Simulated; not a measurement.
# C4H12N2: a spread of methods and bases

How do the results and run time of C4H12N2 respond when the settings are drawn wide?

Method: the settings change from run to run; program: unnamed code, Gaussian basis.

1 further run of the same task is left out (it didn't finish). Runs told in other sessions of the task aren't counted.

## Step 1: The relaxed structure

The structure was relaxed beforehand with PBE0-D4 in a triple-zeta def2 set.

SMILES `CC(C)(C)NN`, 18 atoms, charge 0, spin multiplicity 1.

Atoms are counted from 1 here; the program's logs count them from 0.

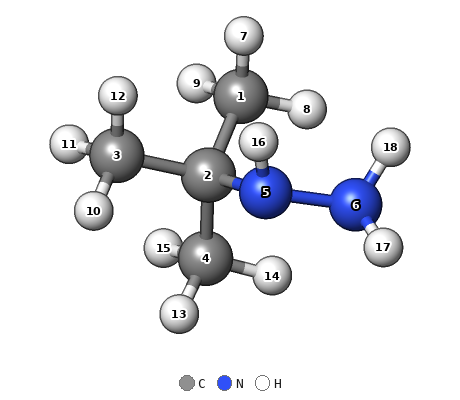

The structure; carbon grey, nitrogen blue, hydrogen white; atoms are numbered from 1 in the order of the file.

## Step 2: B97/def2-mTZVP

This run has atoms shaken by 0.03 Å, a grid of angular degree 23.

File in.yaml:

```yaml
crystal:
  periodic: [false, false, false]
  atoms:
    - {symbol: C, position_ang: [-0.495291, -1.397024, 0.039337]}
    - {symbol: C, position_ang: [0.312500, -0.126444, -0.120848]}
    - {symbol: C, position_ang: [1.735321, -0.266603, 0.193741]}
    - {symbol: C, position_ang: [0.005052, 0.575838, -1.462110]}
    - {symbol: N, position_ang: [-0.238843, 0.923223, 0.885244]}
    - {symbol: N, position_ang: [-1.638262, 1.115391, 0.847374]}
    - {symbol: H, position_ang: [-0.362486, -1.847001, 0.949632]}
    - {symbol: H, position_ang: [-1.559760, -1.313163, -0.224635]}
    - {symbol: H, position_ang: [-0.070206, -2.056752, -0.791302]}
    - {symbol: H, position_ang: [2.279889, 0.750725, 0.175902]}
    - {symbol: H, position_ang: [2.178967, -0.951856, -0.563120]}
    - {symbol: H, position_ang: [1.925817, -0.666418, 1.168917]}
    - {symbol: H, position_ang: [0.610822, 1.450879, -1.563926]}
    - {symbol: H, position_ang: [-0.981443, 0.762799, -1.636237]}
    - {symbol: H, position_ang: [0.362941, -0.117324, -2.237914]}
    - {symbol: H, position_ang: [0.030080, 0.536889, 1.775430]}
    - {symbol: H, position_ang: [-1.823784, 2.073619, 1.091099]}
    - {symbol: H, position_ang: [-2.175074, 0.517922, 1.407192]}
basis:
  gaussian: {orbitals: def2-mTZVP, final_grid: {core_spheres: 8, valence_spheres: 7, degree: 23}}
hamiltonian: {xc: {name: B97}}
```

Started as:

```console
dft run in.yaml --threads 4 --pin off --events-out ev --progress --plain --max-ram 11315MiB
```

What it wrote:

```text
Functional definition: B97
  name "B97"
  cite "Becke, J. Chem. Phys. 107, 8554 (1997) doi:10.1063/1.475007"
  parameter cx = 0.1943
  parameter cx0 = 0.8094
  parameter cx1 = 0.5073
  parameter cx2 = 0.7481
  parameter css0 = 0.1737
  parameter css1 = 2.3487
  parameter css2 = -2.4868
  parameter cos0 = 0.9454
  parameter cos1 = 0.7471
  parameter cos2 = -4.5961
  exchange = spin_sum(e_x_unif_s*poly(b97_u_x, cx0, cx1, cx2)) + cx*exact_x
  correlation = spin_sum(e_c_pw_same_spin*poly(b97_u_same, css0, css1, css2))
      + integral(e_c_pw_opposite_spin*poly(b97_u_opposite, cos0, cos1, cos2))
1540 factors; their error is unknown
mean field evaluation 1: about -7305.6942 eV, gradient 8.6e1 eV
mean field evaluation 2: about -7292.1789 eV, gradient 1.1e2 eV
mean field evaluation 4: about -7321.8525 eV, gradient 5.7e0 eV
mean field evaluation 8: about -7321.8497 eV, gradient 5.2e-1 eV
mean field evaluation 16: about -7321.8503 eV, gradient 3.0e-5 eV
mean field -7321.85025371 eV, -269.0730338955 hartree, gradient 3.0e-5 eV, S^2 0.000000; 0 other end points of the search recorded, 0 dependent functions left out
reference -7321.85027833 eV, -269.0730348002 hartree; 25, 25 occupied and 125, 125 virtual orbitals, 1540 factors
Total energy: -7321.85027833 eV, -269.0730348002 hartree
```

It took 1.1 s on 4 threads of Arm Neoverse V2, shared host; peak memory 0.3 GiB.

## Step 3: r2SCAN0/aug-cc-pVTZ

This run has D4 dispersion.

File in.yaml:

```yaml
crystal:
  periodic: [false, false, false]
  atoms:
    - {symbol: C, position_ang: [-0.495999, -1.392898, -0.009107]}
    - {symbol: C, position_ang: [0.241674, -0.057132, -0.101997]}
    - {symbol: C, position_ang: [1.720150, -0.258556, 0.194661]}
    - {symbol: C, position_ang: [0.060122, 0.543629, -1.487905]}
    - {symbol: N, position_ang: [-0.238252, 0.912543, 0.890196]}
    - {symbol: N, position_ang: [-1.630413, 1.125873, 0.822689]}
    - {symbol: H, position_ang: [-0.379861, -1.833744, 0.986600]}
    - {symbol: H, position_ang: [-1.561244, -1.258814, -0.209293]}
    - {symbol: H, position_ang: [-0.106718, -2.108421, -0.737661]}
    - {symbol: H, position_ang: [2.251384, 0.694405, 0.149250]}
    - {symbol: H, position_ang: [2.167659, -0.942390, -0.529276]}
    - {symbol: H, position_ang: [1.868429, -0.687413, 1.191325]}
    - {symbol: H, position_ang: [0.627087, 1.473056, -1.574042]}
    - {symbol: H, position_ang: [-0.993131, 0.765511, -1.665279]}
    - {symbol: H, position_ang: [0.406074, -0.151061, -2.257051]}
    - {symbol: H, position_ang: [0.042970, 0.597410, 1.814379]}
    - {symbol: H, position_ang: [-1.824831, 2.078134, 1.097657]}
    - {symbol: H, position_ang: [-2.155081, 0.499877, 1.424865]}
basis:
  gaussian: {orbitals: aug-cc-pVTZ}
hamiltonian: {xc: {name: r2SCAN0}, dispersion: d4}
output: {forces: true}
```

Same command.

What it wrote (excerpt; [...] marks lines left out):

```text
Functional definition: r2SCAN0
  name "r2SCAN0"
  cite "Bursch, Neugebauer, Ehlert & Grimme, J. Chem. Phys. 156, 134105 (2022) doi:10.1063/5.0086040"
  cite "Furness, Kaplan, Ning, Perdew & Sun, J. Phys. Chem. Lett. 11, 8208 (2020) doi:10.1021/acs.jpclett.0c02405"
  cite "Furness, Kaplan, Ning, Perdew & Sun, J. Phys. Chem. Lett. 11, 9248 (2020) doi:10.1021/acs.jpclett.0c03077"
  parent r2scan
[...]
1966 factors; their error is unknown
[...]
mean field -7320.80266862 eV, -269.0345358536 hartree, gradient 6.1e-5 eV, S^2 0.000000; 0 other end points of the search recorded, 0 dependent functions left out
[...]
reference -7320.80268745 eV, -269.0345365457 hartree; 25, 25 occupied and 527, 527 virtual orbitals, 1966 factors
Total energy: -7320.91839674 eV, -269.0387887835 hartree
Atom 0 at    -0.495999    -1.392898    -0.009107 Å, force    -0.064358    -0.077934     0.015155 eV/Å
[...]
Atom 8 at    -0.106718    -2.108421    -0.737661 Å, force    -0.054084     0.127265     0.114088 eV/Å
Atom 9 at     2.251384     0.694405     0.149250 Å, force    -0.091632    -0.154136     0.005112 eV/Å
Atom 10 at     2.167659    -0.942390    -0.529276 Å, force    -0.084370     0.110336     0.112490 eV/Å
Atom 11 at     1.868429    -0.687413     1.191325 Å, force    -0.033608     0.069814    -0.157864 eV/Å
Atom 12 at     0.627087     1.473056    -1.574042 Å, force    -0.089969    -0.151550     0.020102 eV/Å
Atom 13 at    -0.993131     0.765511    -1.665279 Å, force     0.180551    -0.043055     0.024098 eV/Å
Atom 14 at     0.406074    -0.151061    -2.257051 Å, force    -0.053547     0.107227     0.133156 eV/Å
Atom 15 at     0.042970     0.597410     1.814379 Å, force    -0.082180     0.068002    -0.205632 eV/Å
Atom 16 at    -1.824831     2.078134     1.097657 Å, force     0.055842    -0.230493    -0.043632 eV/Å
Atom 17 at    -2.155081     0.499877     1.424865 Å, force     0.139978     0.144762    -0.124994 eV/Å
Dipole moment:    -0.059758    -0.139352     0.290160 e Å
```

Run time: 25 s. Hardware: 4 threads of Arm Neoverse V2, shared host; peak memory 3.8 GiB.

Largest force 0.257 eV/Å, dipole 1.57 D.

## Step 4: B97M-V/6-31++G**

This run has a point charge of -1.00 e beside it, the search for lower states set to full.

in.yaml: that of step 3 with these lines changed.

```diff
@@ -22,4 +22,5 @@
 basis:
-  gaussian: {orbitals: aug-cc-pVTZ}
-hamiltonian: {xc: {name: r2SCAN0}, dispersion: d4}
+  gaussian: {orbitals: "6-31++G**", point_charges: [{charge: -1.00, position_ang: [4.966, -0.255, 0.092]}]}
+hamiltonian: {xc: {name: B97M-V}}
+scf: {lower_state_search: full}
 output: {forces: true}
```

Same command.

What it wrote (excerpt; [...] marks lines left out):

```text
Functional definition: B97M-V
  name "B97M-V"
  cite "Mardirossian & Head-Gordon, J. Chem. Phys. 142, 074111 (2015) doi:10.1063/1.4907719"
  cite "Becke, J. Chem. Phys. 107, 8554 (1997) doi:10.1063/1.475007"
  cite "Vydrov & Van Voorhis, J. Chem. Phys. 133, 244103 (2010) doi:10.1063/1.3521275"
  # Of w^i u^j: cxij and so on, Table III.
[...]
  gx(w, u) = cx00 + cx01*u + cx02*u^2 + (cx10 + cx11*u)*w
  gss(w, u) = css00 + css02*u^2 + css10*w + (css32*w^3 + css42*w^4)*u^2
  gos(w, u) = cos00 + cos01*u + cos03*u^3 + cos10*w + cos32*w^3*u^2
[...]
      + integral(e_c_pw_mod_opposite_spin*gos(b97_w_opposite, b97_u_opposite)) + vv10(b, c)
1928 factors; their error is unknown
[...]
mean field -7323.62432587 eV, -269.1382298449 hartree, gradient 5.7e-5 eV, S^2 0.000000; 0 other end points of the search recorded, 0 dependent functions left out
[...]
Atom 8 at    -0.106718    -2.108421    -0.737661 Å, force     0.009159     0.036515     0.046879 eV/Å
Atom 9 at     2.251384     0.694405     0.149250 Å, force     0.160934    -0.305439    -0.006121 eV/Å
Atom 10 at     2.167659    -0.942390    -0.529276 Å, force     0.155910     0.187315     0.180018 eV/Å
Atom 11 at     1.868429    -0.687413     1.191325 Å, force     0.066392     0.028693    -0.093310 eV/Å
Atom 12 at     0.627087     1.473056    -1.574042 Å, force     0.003776    -0.083039     0.006660 eV/Å
Atom 13 at    -0.993131     0.765511    -1.665279 Å, force    -0.018596     0.007373    -0.051406 eV/Å
Atom 14 at     0.406074    -0.151061    -2.257051 Å, force     0.021552     0.045240     0.059133 eV/Å
Atom 15 at     0.042970     0.597410     1.814379 Å, force     0.048096    -0.034701    -0.031629 eV/Å
Atom 16 at    -1.824831     2.078134     1.097657 Å, force     0.040239    -0.060800     0.092572 eV/Å
Atom 17 at    -2.155081     0.499877     1.424865 Å, force    -0.040227     0.009258     0.062631 eV/Å
Dipole moment:     0.373727    -0.156108     0.299717 e Å
```

Run time: 11 s. Hardware: 4 threads of Arm Neoverse V2, shared host; peak memory 0.39 GiB.

Largest force 0.505 eV/Å, dipole 2.42 D.

## Step 5: BHLYP/6-31G*

Options: unrestricted orbitals, atoms shaken by 0.08 Å, high accuracy, the search for lower states set to off.

File in.yaml:

```yaml
crystal:
  periodic: [false, false, false]
  atoms:
    - {symbol: C, position_ang: [-0.446991, -1.408177, 0.083922]}
    - {symbol: C, position_ang: [0.363684, -0.037900, -0.179849]}
    - {symbol: C, position_ang: [1.724761, -0.256805, 0.138548]}
    - {symbol: C, position_ang: [0.155827, 0.594459, -1.581892]}
    - {symbol: N, position_ang: [-0.252520, 0.779059, 0.910054]}
    - {symbol: N, position_ang: [-1.580500, 1.259040, 0.706714]}
    - {symbol: H, position_ang: [-0.212340, -1.774431, 0.974731]}
    - {symbol: H, position_ang: [-1.580102, -1.223245, -0.170299]}
    - {symbol: H, position_ang: [0.020964, -2.197017, -0.688702]}
    - {symbol: H, position_ang: [2.194735, 0.656549, 0.008403]}
    - {symbol: H, position_ang: [2.273820, -1.020950, -0.537100]}
    - {symbol: H, position_ang: [1.962300, -0.720942, 1.354008]}
    - {symbol: H, position_ang: [0.610974, 1.487174, -1.746979]}
    - {symbol: H, position_ang: [-1.047722, 0.789254, -1.764875]}
    - {symbol: H, position_ang: [0.404765, -0.185145, -2.299523]}
    - {symbol: H, position_ang: [-0.018287, 0.580916, 1.774695]}
    - {symbol: H, position_ang: [-1.886251, 2.136575, 1.149325]}
    - {symbol: H, position_ang: [-2.084168, 0.400785, 1.398630]}
basis:
  gaussian: {orbitals: "6-31G*"}
magnetization: {spin_polarized: true, initial_magnetization: 0}
hamiltonian: {xc: {name: BHLYP}}
accuracy: high
scf: {lower_state_search: off}
```

The command is unchanged.

What it wrote (excerpt; [...] marks lines left out):

```text
Functional definition: BHLYP
  name "BHLYP"
  cite "Becke, J. Chem. Phys. 98, 1372 (1993) doi:10.1063/1.464304"
  cite "Becke, Phys. Rev. A 38, 3098 (1988) doi:10.1103/PhysRevA.38.3098"
  cite "Lee, Yang & Parr, Phys. Rev. B 37, 785 (1988) doi:10.1103/PhysRevB.37.785"
[...]
2886 factors; integrals over basis functions are off by at most 3.2e-9 eV
[...]
mean field -7314.36715649 eV, -268.7980351449 hartree, gradient 4.5e-8 eV, S^2 0.000000; 0 other end points of the search recorded, 0 dependent functions left out
reference -7314.36718497 eV, -268.7980361914 hartree; 25, 25 occupied and 89, 89 virtual orbitals, 2886 factors
Total energy: -7314.36718497 eV, -268.7980361914 hartree
Checks for a lower state left out: stability, starts, cluster_reference, orbital_swaps, neighbouring_geometries, increment
```

Wall time 3.6 s (4 threads of Arm Neoverse V2, shared host); peak memory 0.49 GiB.

⟨S²⟩ 0.000.

(Continued in part 2 of 2.)
